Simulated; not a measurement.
Single-point calculation of C$_{2}$H$_{2}$ClFO

C$_{2}$H$_{2}$ClFO, SMILES FC1OC1Cl, computed with RKS PBE-QIDH (frozen core)/def2-TZVPP.

The geometry comes from this level: PBE0-D4/def2-TZVP.

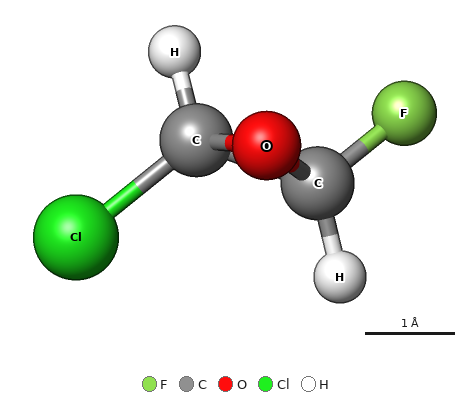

Figure 1. The structure (ball-and-stick view, seen at a tilt). Bond lengths as drawn: C–C 1.45 Å, C–Cl 1.74 Å, C–F 1.34 Å, C–H 1.08 to 1.09 Å and C–O 1.39 to 1.41 Å.

The input:
```yaml
crystal:
  periodic: [false, false, false]
  atoms:
    - {symbol: F, position_ang: [-1.475660, -0.214173, 1.100206]}
    - {symbol: C, position_ang: [-0.374335, 0.322780, 0.549621]}
    - {symbol: O, position_ang: [0.805373, -0.367902, 0.789753]}
    - {symbol: C, position_ang: [0.301716, -0.373911, -0.525423]}
    - {symbol: Cl, position_ang: [1.217024, 0.490419, -1.732887]}
    - {symbol: H, position_ang: [-0.349905, 1.402737, 0.662194]}
    - {symbol: H, position_ang: [-0.063014, -1.328050, -0.889063]}
basis:
  gaussian: {orbitals: def2-TZVPP}
hamiltonian: {xc: {name: PBE-QIDH}}
```

Launched with:
```bash
dft run in.yaml --threads 2 --pin off --events-out ev --progress --plain --max-ram 4352MiB
```

The program's output:
```
Functional definition: PBE-QIDH
  name "PBE-QIDH"
  cite "Brémond, Sancho-García, Pérez-Jiménez & Adamo, J. Chem. Phys. 141, 031101 (2014) doi:10.1063/1.4890314"
  cite "Perdew, Burke & Ernzerhof, Phys. Rev. Lett. 77, 3865 (1996) doi:10.1103/PhysRevLett.77.3865"
  parameter a = 3^(-1/3)
  parameter c = 1/3
  exchange = (1 - a)*pbe_x + a*exact_x
  correlation = (1 - c)*pbe_c + c*(mp2_os + mp2_ss)
1215 factors; integrals over basis functions are off by at most 9.3e-4 eV
mean field evaluation 1: about -19368.3303 eV, gradient 3.2e1 eV
mean field evaluation 2: about -19368.5472 eV, gradient 3.2e1 eV
mean field evaluation 4: about -19370.3963 eV, gradient 3.9e0 eV
mean field evaluation 8: about -19370.4342 eV, gradient 3.8e-1 eV
mean field evaluation 16: about -19370.4346 eV, gradient 2.5e-4 eV
mean field -19370.43459051 eV, -711.8503414490 hartree, gradient 1.8e-6 eV, S^2 0.000000; 0 other end points of the search recorded, 0 dependent functions left out
9 core orbitals not correlated: weight in the atoms' cores, before any rotation towards them, 1.000 or more for the frozen orbitals, at most 0.000 for the correlated occupied ones
reference -19370.43459961 eV, -711.8503417836 hartree; 15, 15 occupied and 170, 170 virtual orbitals, 1215 factors
second order -30.26411922 eV of doubles, -0.00000000 eV of singles
Total energy: -19380.52263935 eV, -712.2210704061 hartree
```

Results in brief:

| quantity | value |
| --- | --- |
| outcome | converged |
| total energy | −19380.5226 eV |
| mean-field energy | −19370.4346 eV |
| SCF solution under orbital rotations | stable |
| hardware | 2 threads of Intel Xeon @ 2.90GHz, 15 GiB of memory available, shared host |
| wall time | 4.1 s (CPU time 7.9 s) |
| peak memory | 0.43 GiB |
